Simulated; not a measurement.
# MgPb2WO6 (Fm-3m): the equilibrium volume, part 2 of 2

At what volume is MgPb2WO6 (Fm-3m) free of pressure?

DFT PBE, scalar-relativistic, plane waves, PAW. Earlier steps stand in the parts before.

### 4 Relaxing cell and atoms

input.yaml

```yaml
crystal:
  lattice:
    - [0.0, 4.0199602982, 4.0199602982]
    - [4.0199602982, 0.0, 4.0199602982]
    - [4.0199602982, 4.0199602982, 0.0]
  atoms:
    - { symbol: Pb, position: [0.25, 0.25, 0.25] }
    - { symbol: Pb, position: [0.75, 0.75, 0.75] }
    - { symbol: Mg, position: [0.5, 0.5, 0.5] }
    - { symbol: O, position: [0.7593395862, 0.2406604138, 0.2406604138] }
    - { symbol: O, position: [0.2406604138, 0.7593395862, 0.7593395862] }
    - { symbol: O, position: [0.2406604138, 0.7593395862, 0.2406604138] }
    - { symbol: O, position: [0.7593395862, 0.2406604138, 0.7593395862] }
    - { symbol: O, position: [0.2406604138, 0.2406604138, 0.7593395862] }
    - { symbol: O, position: [0.7593395862, 0.7593395862, 0.2406604138] }
    - { symbol: W, position: [0.0, 0.0, 0.0] }
basis:
  ecutwfc: 420
kpoints:
  mp_grid: { grid: [6, 6, 6] }
hamiltonian:
  xc: pbe
scf:
  occupations: { method: gaussian, width: 0.02 }
output:
  forces: true
  stress: true
  eigenvalues: true
relax:
  adjacent_minimum: "off"
  f_tol: 0.01
  max_steps: 50
  cell: { stress_tol: 0.1 }
```

The run is started by

```
> dft run input.yaml --threads 8 --pin off --max-ram 14336MiB --backend cpu --events-out ev --progress --plain --runs-dir out
```

The program printed:

```text
Warning: RAYON_NUM_THREADS=8 ignored (pool sized by the plan → 8); use --threads N
Engine: dft, x86_64-unknown-linux-gnu
Pseudopotentials: kind: paw
Pseudopotential: Pb, paw, valence charge 14, recommended cutoff 420 eV (normal), Pb.paw
Pseudopotential: Mg, paw, valence charge 10, recommended cutoff 420 eV (normal), Mg.paw
Pseudopotential: O, paw, valence charge 6, recommended cutoff 420 eV (normal), O.paw
Pseudopotential: W, paw, valence charge 14, recommended cutoff 420 eV (normal), W.paw
Functional definition: PBE
  parameter kappa = 0.804
  parameter beta = 0.06672455060314922
  exchange = pbe_x(kappa = kappa, mu = beta*pi^2/3)
  correlation = pbe_c(beta = beta)
Crystal: 10 atoms, lattice volume = 129.926 Å³
Basis set: ecut = 420 eV, 2637 PW (Γ), exchange–correlation on 80×80×80 points (8 copies of the dense FFT grid, shifted against one another)
Bands: 54, of which v1, the nominal top of the filled ones, is band 44 counted from 1 (43 counted from 0)
Symmetry: 48 space group operations
Space group: Fm-3m (ITA 225), of the structure as read, at distance tolerance 5.1e-5 Å
k-points: 16 of 216
Non-local potential: Pb, projectors of the file, l = 0: 2, l = 1: 2, l = 2: 2, l = 3: 2
Non-local potential: Mg, projectors of the file, l = 0: 3, l = 1: 2, l = 2: 1
Non-local potential: O, projectors of the file, l = 0: 2, l = 1: 2, l = 2: 1
Non-local potential: W, projectors of the file, l = 0: 3, l = 1: 2, l = 2: 2, l = 3: 1
PAW form: soft (Blöchl's): semilocal exchange-correlation on the pseudo side does not see the compensation charge
PAW one-centre angular grid: Pb, 590 points (default); XC on 64 Gauss nodes
PAW one-centre angular grid: Mg, 110 points (default); XC on 64 Gauss nodes
PAW one-centre angular grid: O, 110 points (default); XC on 64 Gauss nodes
PAW one-centre angular grid: W, 590 points (default); XC on 64 Gauss nodes
Initial density: superposition of atomic densities (neutral atoms: chi_scale 0, normalization atom), corrected by the library's trained network
Initial wavefunctions: pseudopotential atomic-orbital guess
Functional: x = pbe(κ = 0.804, μ = 0.2195149727645171), c = pbe(β = 0.06672455060314922)
SCF iter   1: F=—  HF=-39530.130334 eV  |F-HF|=—  |Δ(HF+E_count)|=         —  Δρ=1.70e-3  dr2=2.52e-3  ethr=1.77e-3  ⟨swp⟩=6.7  Hψ=3393  notcnv=0
preconditioner: auto → Resta (q_TF=auto, 2.557 Å⁻¹)  ε∞=5.0  [insulator: Δε(μ)=2.536 eV  Ē_g=13.741 eV  σ=0.020 eV  W_gap=1.00  n_scr=26 (ndim 8)  ℏωp=27.6 eV  f_vac=0.000  D(μ)=0.00/eV (n_scr^D=0)  ε∞_Penn≈5.0]
SCF iter   2: F=—  HF=-39530.132483 eV  |F-HF|=—  |Δ(HF+E_count)|=   2.15e-3  Δρ=7.64e-4  dr2=5.02e-4  ethr=2.87e-6  ⟨swp⟩=3.0  Hψ=1854  notcnv=0  defer=16
SCF iter   3: F=—  HF=-39530.132721 eV  |F-HF|=—  |Δ(HF+E_count)|=   2.38e-4  Δρ=1.55e-4  dr2=2.78e-5  ethr=5.71e-7  ⟨swp⟩=2.1  Hψ=1145  notcnv=0  defer=16
SCF iter   4: F=—  HF=-39530.132764 eV  |F-HF|=—  |Δ(HF+E_count)|=   4.31e-5  Δρ=2.95e-5  dr2=1.46e-6  ethr=3.16e-8  ⟨swp⟩=2.6  Hψ=1538  notcnv=0  defer=16
SCF iter   5: F=—  HF=-39530.132764 eV  |F-HF|=—  |Δ(HF+E_count)|=   2.32e-7  Δρ=1.02e-5  dr2=1.55e-7  ethr=1.65e-9  ⟨swp⟩=2.2  Hψ=1204  notcnv=0  defer=16
SCF iter   6: F=-39530.132764 eV  HF=-39530.132764 eV  |F-HF|=6.16e-9  |Δ(HF+E_count)|=   2.00e-8  Δρ=2.89e-6  dr2=1.19e-8  ethr=1.14e-10  ⟨swp⟩=9.2  Hψ=3669  notcnv=0
SCF 1 converged in 6 iterations: F = -39530.132764 eV  dr2 = 1.19e-8
relax step   1: F+E_penalty+E_count = -39530.13276380 eV  Δ(F+E_penalty+E_count) = +0.000e0 eV  max|allowed force component| = 2.222e-3 eV/Å  Δτ_max = 0.0000 Å  P = +0.426 GPa  Ω = 129.926 Å³  (6 SCF iters, dr2 threshold 1.00e-7 eV, accepted)
Crystal: 10 atoms, lattice volume = 130.307 Å³
Initial density: handed on by an earlier stage of this run
Initial wavefunctions: those handed on with the density
iter 1 solved again at ethr=3.05e-7 eV; its pass at ethr=3.10e-3 eV (dr2=2.68e-4 eV) is discarded
SCF iter   1: F=—  HF=-39530.131971 eV  |F-HF|=—  |Δ(HF+E_count)|=         —  Δρ=4.26e-4  dr2=2.51e-4  ethr=3.05e-7  ⟨swp⟩=2.3  Hψ=3954  notcnv=0
preconditioner: auto → Resta (q_TF=auto, 2.556 Å⁻¹)  ε∞=5.0  [insulator: Δε(μ)=2.515 eV  Ē_g=13.718 eV  σ=0.020 eV  W_gap=1.00  n_scr=26 (ndim 8)  ℏωp=27.6 eV  f_vac=0.000  D(μ)=0.00/eV (n_scr^D=0)  ε∞_Penn≈5.0]
SCF iter   2: F=—  HF=-39530.131953 eV  |F-HF|=—  |Δ(HF+E_count)|=   1.77e-5  Δρ=1.80e-4  dr2=5.74e-5  ethr=2.85e-7  ⟨swp⟩=2.0  Hψ=880  notcnv=0
SCF iter   3: F=—  HF=-39530.131940 eV  |F-HF|=—  |Δ(HF+E_count)|=   1.32e-5  Δρ=3.85e-5  dr2=3.69e-6  ethr=6.52e-8  ⟨swp⟩=2.0  Hψ=1010  notcnv=0
iter 4 did not close the SCF: its close was put off for the readings that it lacked (scf_convergence_deferred on its scf_iter line)
SCF iter   4: F=-39530.131939 eV  HF=-39530.131939 eV  |F-HF|=8.72e-8  |Δ(HF+E_count)|=   7.96e-7  Δρ=9.47e-6  dr2=1.95e-7  ethr=4.19e-9  ⟨swp⟩=2.0  Hψ=1122  notcnv=0
iter 5 did not close the SCF: its close was put off for the readings that it lacked (scf_convergence_deferred on its scf_iter line)
SCF iter   5: F=-39530.131939 eV  HF=-39530.131939 eV  |F-HF|=3.62e-9  |Δ(HF+E_count)|=   3.40e-8  Δρ=1.84e-6  dr2=4.44e-9  ethr=2.21e-10  ⟨swp⟩=2.0  Hψ=1472  notcnv=0
SCF iter   6: F=-39530.131939 eV  HF=-39530.131939 eV  |F-HF|=1.46e-11  |Δ(HF+E_count)|=   1.48e-9  Δρ=6.25e-7  dr2=3.23e-10  ethr=5.04e-12  ⟨swp⟩=1.4  Hψ=2540  notcnv=0
SCF 2 converged in 6 iterations: F = -39530.131939 eV  dr2 = 3.23e-10
relax step   2: F+E_penalty+E_count = -39530.13193900 eV  Δ(F+E_penalty+E_count) = +8.248e-4 eV  max|allowed force component| = 2.054e-2 eV/Å  Δτ_max = 0.0006 Å  P = -0.030 GPa  Ω = 130.307 Å³  energy of the carried Pulay correction = -1.333e-3 eV  (6 SCF iters, dr2 threshold 4.53e-7 eV, accepted)
Crystal: 10 atoms, lattice volume = 130.324 Å³
iter 1 solved again at ethr=7.52e-9 eV; its pass at ethr=3.10e-3 eV (dr2=6.62e-6 eV) is discarded
SCF iter   1: F=—  HF=-39530.131884 eV  |F-HF|=—  |Δ(HF+E_count)|=         —  Δρ=4.87e-5  dr2=7.14e-6  ethr=7.52e-9  ⟨swp⟩=1.9  Hψ=3364  notcnv=0
preconditioner: auto → Resta (q_TF=auto, 2.555 Å⁻¹)  ε∞=5.0  [insulator: Δε(μ)=2.522 eV  Ē_g=13.720 eV  σ=0.020 eV  W_gap=1.00  n_scr=26 (ndim 8)  ℏωp=27.6 eV  f_vac=0.000  D(μ)=0.00/eV (n_scr^D=0)  ε∞_Penn≈5.0]
SCF iter   2: F=—  HF=-39530.131911 eV  |F-HF|=—  |Δ(HF+E_count)|=   2.67e-5  Δρ=2.43e-5  dr2=2.05e-6  ethr=7.52e-9  ⟨swp⟩=2.2  Hψ=1080  notcnv=0
iter 3 did not close the SCF: its close was put off for the readings that it lacked (scf_convergence_deferred on its scf_iter line)
SCF iter   3: F=-39530.131911 eV  HF=-39530.131911 eV  |F-HF|=1.83e-8  |Δ(HF+E_count)|=   4.76e-7  Δρ=3.22e-6  dr2=2.50e-8  ethr=2.33e-9  ⟨swp⟩=2.0  Hψ=1115  notcnv=0
iter 4 did not close the SCF: its close was put off for the readings that it lacked (scf_convergence_deferred on its scf_iter line)
SCF iter   4: F=-39530.131911 eV  HF=-39530.131911 eV  |F-HF|=1.38e-9  |Δ(HF+E_count)|=   8.20e-9  Δρ=1.21e-6  dr2=3.03e-9  ethr=2.84e-11  ⟨swp⟩=2.0  Hψ=1540  notcnv=0
iter 5 did not close the SCF: its close was put off for the readings that it lacked (scf_convergence_deferred on its scf_iter line)
SCF iter   5: F=-39530.131911 eV  HF=-39530.131911 eV  |F-HF|=1.38e-10  |Δ(HF+E_count)|=  8.59e-10  Δρ=3.45e-7  dr2=2.34e-10  ethr=3.44e-12  ⟨swp⟩=2.0  Hψ=1435  notcnv=0
SCF iter   6: F=-39530.131911 eV  HF=-39530.131911 eV  |F-HF|=7.28e-12  |Δ(HF+E_count)|=  5.82e-11  Δρ=9.10e-8  dr2=1.13e-11  ethr=1.00e-12  ⟨swp⟩=2.0  Hψ=2336  notcnv=0
SCF 3 converged in 6 iterations: F = -39530.131911 eV  dr2 = 1.13e-11
relax step   3: F+E_penalty+E_count = -39530.13191061 eV  Δ(F+E_penalty+E_count) = +2.839e-5 eV  max|allowed force component| = 4.711e-3 eV/Å  Δτ_max = 0.0005 Å  P = -0.007 GPa  Ω = 130.324 Å³  energy of the carried Pulay correction = -1.394e-3 eV  (6 SCF iters, dr2 threshold 2.64e-8 eV, accepted)
Initial wavefunctions: pseudopotential atomic-orbital guess (no wavefunctions were taken with the density)
iter 1 solved again at ethr=5.68e-8 eV; its pass at ethr=3.10e-3 eV (dr2=5.00e-5 eV) is discarded
SCF iter   1: F=—  HF=-39530.133293 eV  |F-HF|=—  |Δ(HF+E_count)|=         —  Δρ=4.77e-5  dr2=1.86e-7  ethr=5.68e-8  ⟨swp⟩=3.9  Hψ=6083  notcnv=0
preconditioner: auto → Resta (q_TF=auto, 2.555 Å⁻¹)  ε∞=5.0  [insulator: Δε(μ)=2.522 eV  Ē_g=13.721 eV  σ=0.020 eV  W_gap=1.00  n_scr=26 (ndim 8)  ℏωp=27.6 eV  f_vac=0.000  D(μ)=0.00/eV (n_scr^D=0)  ε∞_Penn≈5.0]
SCF iter   2: F=—  HF=-39530.133337 eV  |F-HF|=—  |Δ(HF+E_count)|=   4.43e-5  Δρ=2.37e-5  dr2=3.59e-8  ethr=2.12e-10  ⟨swp⟩=2.4  Hψ=1588  notcnv=0
SCF iter   3: F=—  HF=-39530.133342 eV  |F-HF|=—  |Δ(HF+E_count)|=   4.64e-6  Δρ=4.60e-6  dr2=1.91e-9  ethr=4.08e-11  ⟨swp⟩=2.0  Hψ=1435  notcnv=0
iter 4 did not close the SCF: its close was put off for the readings that it lacked (scf_convergence_deferred on its scf_iter line)
SCF iter   4: F=-39530.133342 eV  HF=-39530.133342 eV  |F-HF|=2.18e-11  |Δ(HF+E_count)|=   1.61e-7  Δρ=2.44e-7  dr2=4.23e-11  ethr=2.17e-12  ⟨swp⟩=2.0  Hψ=1552  notcnv=0
iter 5 did not close the SCF: its close was put off for the readings that it lacked (scf_convergence_deferred on its scf_iter line)
SCF iter   5: F=-39530.133342 eV  HF=-39530.133342 eV  |F-HF|=5.82e-11  |Δ(HF+E_count)|=  1.46e-11  Δρ=8.62e-8  dr2=5.83e-12  ethr=1.00e-12  ⟨swp⟩=1.0  Hψ=864  notcnv=0
iter 6 did not close the SCF: its close was put off for the readings that it lacked (scf_convergence_deferred on its scf_iter line)
SCF iter   6: F=-39530.133342 eV  HF=-39530.133342 eV  |F-HF|=7.28e-12  |Δ(HF+E_count)|=  5.82e-11  Δρ=1.06e-8  dr2=1.13e-13  ethr=1.00e-12  ⟨swp⟩=1.0  Hψ=864  notcnv=0
iter 7 did not close the SCF: its close was put off for the readings that it lacked (scf_convergence_deferred on its scf_iter line)
SCF iter   7: F=-39530.133342 eV  HF=-39530.133342 eV  |F-HF|=1.46e-11  |Δ(HF+E_count)|=    0.00e0  Δρ=2.10e-9  dr2=4.16e-15  ethr=1.00e-12  ⟨swp⟩=1.0  Hψ=864  notcnv=0
SCF iter   8: F=-39530.133342 eV  HF=-39530.133342 eV  |F-HF|=1.46e-11  |Δ(HF+E_count)|=    0.00e0  Δρ=5.41e-10  dr2=3.13e-16  ethr=1.00e-12  ⟨swp⟩=1.8  Hψ=1805  notcnv=0
SCF 4 converged in 8 iterations: F = -39530.133342 eV  dr2 = 3.13e-16
relax step   4: F+E_penalty+E_count = -39530.13334186 eV  Δ(F+E_penalty+E_count) = -1.431e-3 eV  max|allowed force component| = 4.766e-3 eV/Å  Δτ_max = 0.0000 Å  P = +0.012 GPa  Ω = 130.324 Å³  stress off target by 1.24e-2 GPa  SCF on the basis re-selected at this cell (its energy is not comparable with the rows above)  (8 SCF iters)
basis re-selected at this cell: Δ(F+E_penalty+E_count) = -1.431e-3 eV, ΔP = +0.019 GPa vs the last step (what re-selecting the basis moved, of the pressure what is left beyond the Pulay correction that the steps carried, after the strain that the cell walked since its last selection, with what the two solves' SCF thresholds leave and, on support functions, any second-order correction that the steps lacked; it is no measure of the basis error at this ecutwfc). This SCF's stress stands 1.24e-2 GPa from its target on what of the cell is left free (relax.cell.stress_tol is 1.00e-1 GPa) and its largest allowed force component is 4.77e-3 eV/Å (relax.f_tol is 1.00e-2 eV/Å): within both
SCF converged after 8 iterations
Free energy (F): -39530.133342 eV
Harris-Foulkes:  -39530.133342 eV  (|F-HF|=1.46e-11)
Internal energy: -39530.133342 eV  (E = F + TS)
E sigma→0 (E₀):  -39530.133342 eV
Fermi energy:    10.992892 eV
--- Per-component energies (eV) ---
  E_band       = -529.826047
  E_kinetic    = 2145.950919
  E_local      = -6027.439239  (includes V_loc(G=0)·N_el)
  E_nonlocal   = 1079.719861
  E_hartree    = 2199.911294
  E_xc         = -1182.812811
  E_vxc        = -1108.584884  (∫ρ·V_xc dr)
  E_paw        = -30603.948371  (= ΣΔE_a)
  E_vpaw       = -1019.309721  (= ΣTr[D̂ρ^β])
  E_aug_tail   = 0.014429  (compensation charges beyond the density's cutoff)
  E_ewald      = -7141.529424
  E_smearing   = -0.000000  (= −TS)
  E_closure    = -0.000000  (closes the sum)
  Σ components = -39530.133342   (vs F -39530.133342, Δ=0.00e0)
--- Forces (eV/Å), atoms counted from 1 ---
  atom   1  Pb     0.00000000     0.00000000     0.00000000
  atom   2  Pb    -0.00000000    -0.00000000    -0.00000000
  atom   3  Mg     0.00000000    -0.00000000    -0.00000000
  atom   4  O     -0.00476641    -0.00000000     0.00000000
  atom   5  O      0.00476641     0.00000000    -0.00000000
  atom   6  O      0.00000000    -0.00476641     0.00000000
  atom   7  O     -0.00000000     0.00476641    -0.00000000
  atom   8  O      0.00000000    -0.00000000    -0.00476641
  atom   9  O      0.00000000     0.00000000     0.00476641
  atom  10  W     -0.00000000     0.00000000     0.00000000
  max |Σ_I F_I| component: 1.65e-17 eV/Å
--- Stress (GPa, compression-positive) ---
        0.012398       0.000000       0.000000
        0.000000       0.012398       0.000000
        0.000000       0.000000       0.012398
  P = ⅓ Tr σ = 0.0124 GPa (0.124 kbar)
--- Band table (eV; the first three rows and the last of 16) ---
  k-point 0: bands = ["-64.7331", "-62.8691", "-29.6302", "-29.6302", "-29.6302", "-28.9689", "-28.9689", "-28.9689", "-8.0605", "-7.0272", "-7.0272", "-6.7503", "-6.7503", "-6.7503", "-5.8374", "-5.8374", "-5.8374", "-5.8030", "-5.8030", "-5.7349", "-5.7349", "-5.4471", "-5.4471", "-5.4471", "3.6133", "4.0828", "4.4988", "4.4988", "4.4988", "4.6375", "5.6941", "5.6941", "6.1847", "6.1847", "6.1847", "8.5478", "8.5478", "8.5478", "8.8787", "8.8787", "8.8787", "9.6292", "9.6292", "9.6292", "12.2541", "12.2541", "12.2541", "16.3351", "16.3351", "16.3351", "16.9185", "16.9185", "16.9185", "18.6625"]
  k-point 1: bands = ["-64.7331", "-62.8691", "-29.6301", "-29.6301", "-29.6301", "-28.9689", "-28.9689", "-28.9689", "-7.9856", "-7.0509", "-7.0509", "-6.7817", "-6.6810", "-6.6810", "-5.8429", "-5.8429", "-5.8405", "-5.8115", "-5.8115", "-5.7459", "-5.7459", "-5.5197", "-5.4839", "-5.4839", "3.2840", "3.4333", "4.6364", "4.6364", "4.7462", "5.4640", "5.4640", "5.5746", "6.5041", "6.5081", "6.5081", "8.3457", "8.3457", "8.6068", "8.7197", "8.8587", "8.8587", "9.5210", "9.5210", "9.5574", "12.3692", "12.4500", "12.4500", "15.7699", "16.1010", "16.1808", "16.1808", "16.4974", "16.4974", "18.5734"]
  k-point 2: bands = ["-64.7331", "-62.8691", "-29.6301", "-29.6301", "-29.6301", "-28.9691", "-28.9689", "-28.9689", "-7.8063", "-7.0777", "-7.0777", "-6.8722", "-6.5522", "-6.5522", "-5.8616", "-5.8616", "-5.8382", "-5.8369", "-5.8369", "-5.7537", "-5.7537", "-5.6754", "-5.5661", "-5.5661", "2.7213", "3.0680", "4.8736", "4.8736", "5.2054", "5.3732", "5.3732", "6.5229", "6.7814", "6.7814", "6.9635", "8.0285", "8.0285", "8.7538", "8.7623", "8.8968", "8.8968", "9.2215", "9.2215", "9.3742", "12.5722", "12.8105", "12.8105", "14.4562", "14.8989", "15.8817", "15.8817", "15.9341", "15.9341", "18.3673"]
  k-point 15: bands = ["-64.7331", "-62.8691", "-29.6302", "-29.6302", "-29.6301", "-28.9690", "-28.9690", "-28.9689", "-7.5961", "-7.3419", "-6.9587", "-6.6221", "-6.5080", "-6.4210", "-5.9020", "-5.8813", "-5.8699", "-5.8692", "-5.8613", "-5.8431", "-5.7968", "-5.7743", "-5.7090", "-5.6699", "2.3393", "2.6002", "4.4045", "5.3513", "5.8731", "6.0197", "6.0545", "6.5613", "7.1408", "7.2128", "7.5200", "7.5303", "8.1960", "8.2141", "8.2816", "8.4690", "8.9027", "8.9388", "9.4417", "9.4543", "13.1085", "13.1792", "13.5228", "13.6840", "14.1882", "14.8974", "14.9115", "15.4699", "15.5667", "17.1586"]
--- Relaxed structure (3 steps of the walk, 3 accepted, 1 SCFs on fresh bases) ---
  F+E_penalty+E_count = -39530.13334186 eV   max|allowed force component| = 4.766e-3 eV/Å   (the final SCF, on the basis selected at the relaxed cell)
  cell:  # Å, volume = 130.3243 Å³
    - [-1.2738430082238977e-34, 4.02406628487942, 4.02406628487942]
    - [4.02406628487942, -4.617680904811629e-35, 4.02406628487942]
    - [4.02406628487942, 4.02406628487942, -1.2260738954155016e-34]
  atoms:
    - { symbol: Pb, position: [0.25, 0.25, 0.25] }
    - { symbol: Pb, position: [0.75, 0.75, 0.75] }
    - { symbol: Mg, position: [0.5, 0.5, 0.5] }
    - { symbol: O, position: [0.7594668515812497, 0.24053314841875034, 0.2405331484187503] }
    - { symbol: O, position: [0.2405331484187503, 0.7594668515812497, 0.7594668515812497] }
    - { symbol: O, position: [0.24053314841875034, 0.7594668515812497, 0.2405331484187503] }
    - { symbol: O, position: [0.7594668515812497, 0.2405331484187503, 0.7594668515812497] }
    - { symbol: O, position: [0.24053314841875034, 0.24053314841875034, 0.7594668515812497] }
    - { symbol: O, position: [0.7594668515812497, 0.7594668515812497, 0.2405331484187503] }
    - { symbol: W, position: [-4.0455704486843896e-21, -1.3485234828948545e-21, 4.045570448684408e-21] }
```

Run time: 2.3 s. Hardware: 8 threads of AMD EPYC 9R45 (Zen 5), shared host; peak memory 0.8 GiB.

How the relaxation went:

```csv
step,energy from step 1 (meV/atom),largest force component (eV/Å),pressure (GPa),volume (Å³/atom)
1,0.0,0.002,0.43,12.993
2,0.1,0.021,-0.03,13.031
3,0.1,0.005,-0.01,13.032
4,-0.1,0.005,0.01,13.032
```

Step 1 is the start. Step 4 repeats the geometry before it on a plane-wave basis chosen anew for the final cell, which shifts the energy by -0.1 meV/atom. The run keeps the 48 symmetry operations that it found, so it can't reach a distortion that breaks them.

This gives: volume 13.032 Å³/atom, pressure 0.01 GPa, mesh gap 2.52 eV.

### 5 The way to zero pressure

| step | level | mesh | relaxed | volume (Å³/atom) | pressure (GPa) |
| --- | --- | --- | --- | --- | --- |
| 2 | PBE | 4×4×4 | nothing | 10.512 | 56.42 |
| 3 | PBE | 6×6×6 | all | 12.993 | 0.43 |
| 4 | PBE | 6×6×6 | all | 13.032 | 0.01 |

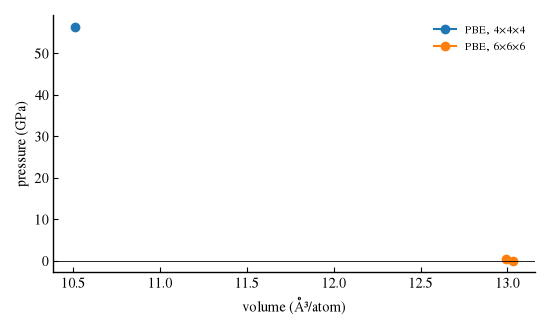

Pressure against volume, run by run.

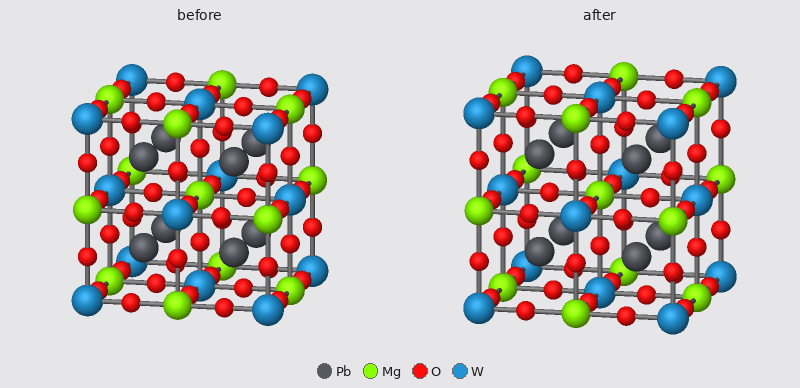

Before and after, drawn at the same scale. Drawn in the start's conventional cell.

The cell before and after:

| cell as typed | before | after | change |
| --- | --- | --- | --- |
| a (Å) | 5.297 | 5.691 | +7.4 % |
| b (Å) | 5.297 | 5.691 | +7.4 % |
| c (Å) | 5.297 | 5.691 | +7.4 % |
| volume (Å³/atom) | 10.512 | 13.032 | +24.0 % |
| shortest distance (Å) | 1.810 | 1.936 | +6.9 % |
| space group | Fm-3m | Fm-3m | same |

### 6 Results

What follows sums up all 2 parts. Changes of volume or cell count from the first structure of part 1.

```
         quantity                                                                      value
           volume                                                             13.032 Å³/atom
         pressure                                                                   0.01 GPa
conventional cell  a = 8.048 Å, b = 8.048 Å, c = 8.048 Å, α = 90.00°, β = 90.00°, γ = 90.00°
  gap on the mesh                                                                    2.52 eV
```

In words: Over the 3 runs shown the cell moved from 10.51 to 13.03 Å³/atom, a change of +24.0 %, where the pressure is zero within 0.01 GPa. Spin–orbit coupling is left out, though the cell holds Pb; in elements this heavy it can shift levels and gaps by tenths of an eV.

These are semilocal Kohn-Sham gaps, which aren't the measured quantity. Such gaps usually fall short of the measured ones; spin-orbit coupling, left out here, narrows gaps with Pb, so the two errors partly cancel.
